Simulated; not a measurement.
**WNH2+ (quintet): one geometry, many settings at a displaced geometry (v1)**

Aim: run WNH2+ (quintet) at one geometry under a spread of methods and options, and see what each costs and gives.

Program: an electronic-structure code, Gaussian basis. Level of theory: the settings change from run to run. These are calculated values, not measurements.

20 further runs of the same task are left out: 7 for a known fault of the program, 3 that didn't finish, 10 set aside as unsound or not needed.

### 1 The geometry

The geometry is a PBE0/def2-TZVP stationary point (not a proven minimum) with its atoms shifted at random (size 0.040 Å). No spin-orbit coupling is included. Elements past krypton take def2 core potentials.

4 atoms, charge 1, spin multiplicity 5.

Atoms are counted from 1 here; the program's logs count them from 0.

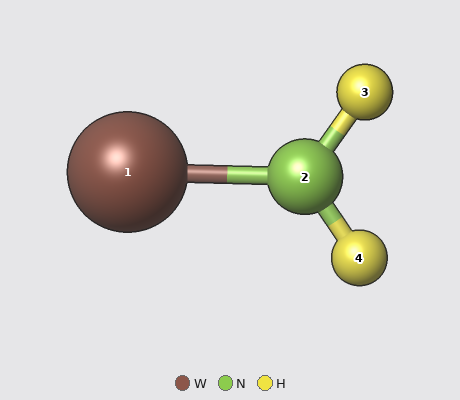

The structure; tungsten brown, nitrogen green, hydrogen yellow; atoms are numbered from 1 in the order of the file.

### 2 CCSD(T) on UHF/def2-SVP

File in.yaml:

```yaml
crystal:
  periodic: [false, false, false]
  atoms:
    - {symbol: W, position_ang: [0.000101, 0.001013, 0.155832]}
    - {symbol: N, position_ang: [-0.000732, -0.015130, -1.712324]}
    - {symbol: H, position_ang: [0.047232, 0.886734, -2.328638]}
    - {symbol: H, position_ang: [-0.055545, -0.861188, -2.298836]}
basis:
  gaussian: {orbitals: def2-SVP, fitting: {mean_field: def2-universal-jkfit}}
total_charge: 1
magnetization: {spin_polarized: true, initial_magnetization: 4}
correlation: {method: ccsd_t, electrons: outside_noble_gas}
```

Started as:

```bash
> dft run in.yaml --threads 1 --pin off --events-out ev --progress --plain --max-ram 2393MiB
```

The program printed, shortened:

```text
Functional definition: HF
  name "HF"
  cite "Fock, Z. Phys. 61, 126 (1930) doi:10.1007/BF01340294"
  parent pbe
[...]
340 factors; integrals over basis functions are off by at most 2.1e-1 eV
[...]
mean field -3311.74453432 eV, -121.7043668551 hartree, gradient 1.5e-6 eV, S^2 6.246497; 8 other end points of the search recorded, 0 dependent functions left out
determinant -3311.74453432 eV, -121.7043668551 hartree, with singles and doubles -3318.97092198 eV, -121.9699317036 hartree
determinant -3310.35567035 eV, -121.6533270456 hartree, with singles and doubles -3317.35894718 eV, -121.9106927222 hartree
determinant -3310.16577089 eV, -121.6463483693 hartree, with singles and doubles -3317.18530193 eV, -121.9043113771 hartree
determinant -3310.11836618 eV, -121.6446062784 hartree, with singles and doubles -3317.13350841 eV, -121.9024080001 hartree
determinant -3309.86825466 eV, -121.6354148495 hartree, with singles and doubles -3316.82226356 eV, -121.8909699629 hartree
determinant -3308.96431974 eV, -121.6021958539 hartree, with singles and doubles -3315.92010926 eV, -121.8578164040 hartree
5 core orbitals not correlated: weight in the atoms' cores, before any rotation towards them, 0.991 or more for the frozen orbitals, at most 0.005 for the correlated occupied ones
reference -3311.74453432 eV, -121.7043668551 hartree; 8, 4 occupied and 43, 47 virtual orbitals, 340 factors
second order -6.67987100 eV of doubles, -0.00000000 eV of singles
cycle   1  -7.22836486 eV  change   -2.0e-3 eV  update   2.8e-3
[...]
cycle   8  -7.23305236 eV  change    1.0e-5 eV  update   1.3e-5
perturbative correction -0.26176066 eV, -0.0096195267 hartree
Total energy: -3319.23934733 eV, -121.9797961533 hartree
```

Wall time 7 s (1 thread of Arm Neoverse V1, shared host).

From the report: ⟨S²⟩ of the determinant 6.246 (pure quintet: 6.00); correlation -7.4948 eV; T1 0.036; largest double amplitude 0.07.

### 3 HF/def2-SVP

File in.yaml:

```yaml
crystal:
  periodic: [false, false, false]
  atoms:
    - {symbol: W, position_ang: [0.000101, 0.001013, 0.155832]}
    - {symbol: N, position_ang: [-0.000732, -0.015130, -1.712324]}
    - {symbol: H, position_ang: [0.047232, 0.886734, -2.328638]}
    - {symbol: H, position_ang: [-0.055545, -0.861188, -2.298836]}
basis:
  gaussian: {orbitals: def2-SVP}
total_charge: 1
magnetization: {spin_polarized: false, initial_magnetization: 4}
hamiltonian: {xc: hf, pseudopotentials: {relativity: scalar}}
output: {forces: true, orbitals: {seedname: orbitals}}
```

Same command.

The program printed, shortened:

```text
Functional definition: HF
  name "HF"
  cite "Fock, Z. Phys. 61, 126 (1930) doi:10.1007/BF01340294"
  parent pbe
[...]
564 factors; integrals over basis functions are off by at most 1.1e-3 eV
[...]
mean field -3312.14688069 eV, -121.7191528116 hartree, gradient 2.1e-5 eV, S^2 6.000000; 1 other end points of the search recorded, 0 dependent functions left out
[...]
reference -3312.14688069 eV, -121.7191528116 hartree; 13, 9 occupied and 43, 47 virtual orbitals, 564 factors
Total energy: -3312.14688069 eV, -121.7191528116 hartree
Relativity: scalar
Atom 0 at     0.000101     0.001013     0.155832 Å, force     0.005283     0.000206     0.165624 eV/Å
Atom 1 at    -0.000732    -0.015130    -1.712324 Å, force     0.067300     1.808081    -2.251525 eV/Å
Atom 2 at     0.047232     0.886734    -2.328638 Å, force    -0.134514    -2.653754     1.660359 eV/Å
Atom 3 at    -0.055545    -0.861188    -2.298836 Å, force     0.061930     0.845466     0.425542 eV/Å
Dipole moment:    -0.002059     0.019549     0.162186 e Å
```

Run time: 1.3 s. Hardware: 1 thread of Arm Neoverse V1, shared host.

### 4 BCCD on ROHF/def2-SVP

in.yaml: that of step 3 with these lines changed.

```diff
@@ -11,3 +11,4 @@
 magnetization: {spin_polarized: false, initial_magnetization: 4}
-hamiltonian: {xc: hf, pseudopotentials: {relativity: scalar}}
-output: {forces: true, orbitals: {seedname: orbitals}}
+hamiltonian: {pseudopotentials: {relativity: scalar}}
+correlation: {method: bccd, electrons: outside_noble_gas}
+accuracy: high
```

Launched as before.

The program printed, shortened:

```text
Functional definition: HF
  name "HF"
  cite "Fock, Z. Phys. 61, 126 (1930) doi:10.1007/BF01340294"
  parent pbe
[...]
1229 factors; integrals over basis functions are off by at most 3.3e-9 eV
[...]
mean field -3312.14694569 eV, -121.7191552002 hartree, gradient 2.7e-8 eV, S^2 6.000000; 14 other end points of the search recorded, 0 dependent functions left out
[...]
determinant -3312.14694569 eV, -121.7191552002 hartree, with singles and doubles -3319.60500914 eV, -121.9932339767 hartree
determinant -3310.92912755 eV, -121.6744012091 hartree, with singles and doubles -3318.00790235 eV, -121.9345413848 hartree
determinant -3310.72020684 eV, -121.6667235145 hartree, with singles and doubles -3317.82726477 eV, -121.9279030762 hartree
determinant -3310.67637009 eV, -121.6651125437 hartree, with singles and doubles -3317.77725422 eV, -121.9260652223 hartree
determinant -3309.39993807 eV, -121.6182045322 hartree, with singles and doubles -3316.56941994 eV, -121.8816781311 hartree
determinant -3308.77977220 eV, -121.5954138569 hartree, with singles and doubles -3316.07443501 eV, -121.8634877707 hartree
5 core orbitals not correlated: weight in the atoms' cores, before any rotation towards them, 0.993 or more for the frozen orbitals, at most 0.004 for the correlated occupied ones
reference -3312.14694569 eV, -121.7191552002 hartree; 8, 4 occupied and 43, 47 virtual orbitals, 1229 factors
second order -6.95241484 eV of doubles, -0.03594038 eV of singles
cycle   1  -7.40755334 eV  change    5.1e-2 eV  update   3.2e-2
[...]
cycle  29  -7.43510595 eV  change  -7.6e-10 eV  update   1.0e-9
WARN: the results are in doubt because among natural orbitals full CI differs from the method by -0.086 eV
Total energy: -3319.58205164 eV, -121.9923903041 hartree
Relativity: scalar
In doubt: among natural orbitals full CI differs from the method by -0.086 eV
```

Wall time 23 s (1 thread of Arm Neoverse V1, shared host); peak memory 0.39 GiB.

From the report: correlation -7.4351 eV; largest double amplitude 0.06. Mind the lines of doubt at the end of the log.

### 5 All runs side by side

 † marks a result that the program doubts.

```csv
level,correlated,functions,energy (eV),time
CCSD(T) on UHF/def2-SVP,outside noble gas,56,-3319.2393,7 s
HF/def2-SVP (relativity set),,56,-3312.1469,1.3 s
BCCD on ROHF/def2-SVP (relativity set) †,outside noble gas,56,-3319.5821,23 s
```

### 6 Outcome

| quantity | value |
| --- | --- |
| runs | 3 |
| quickest | HF/def2-SVP (relativity set), 1.3 s |
| slowest | BCCD on ROHF/def2-SVP (relativity set) †, 23 s |

In words: Total energies in different bases, with other cores or another treatment of relativity can't be set against each other. BCCD on ROHF/def2-SVP (relativity set) † took 17 times as long as HF/def2-SVP (relativity set); the jobs differ in more than the method.
